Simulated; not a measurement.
# Pt: how the functional changes the phonons

Pt in the cubic space group Fm3̄m. Each set was computed at the lattice constants that its functional gives at zero pressure. Both runs share their settings: phonons by linear response on a 4 × 4 × 4 mesh of wavevectors (a plane-wave cutoff of 420 eV and 24 × 24 × 24 k-points).

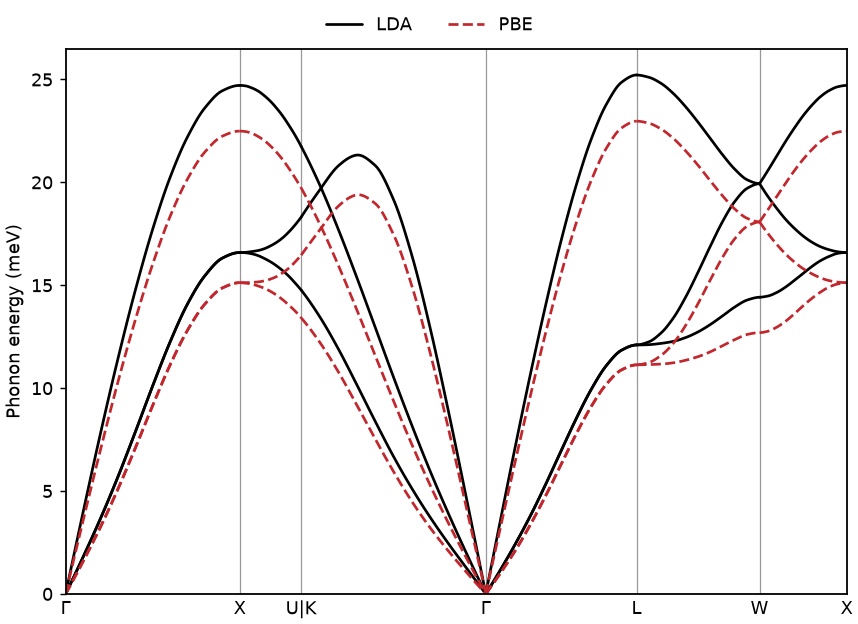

| functional | lattice constants | highest frequency on the path |
| --- | --- | --- |
| LDA | a = 3.894 Å | 25.2 meV |
| PBE | a = 3.970 Å | 23.0 meV |

The larger the cell, the lower the top of the spectrum: from LDA to PBE the volume grows by 6.0 % and the highest frequency falls by 8.9 %. At X the lowest branch lies at 16.6 meV (LDA) and 15.1 meV (PBE).

Wall times of the underlying runs (DFPT phonons, Pt, 1 atom, k-mesh 24×24×24, cutoff 420 eV, q-mesh 4×4×4), all on 4 threads of Arm Neoverse V1, shared host:

| level | wall time |
| --- | --- |
| LDA | 5.8 min |
| PBE | 6 min |
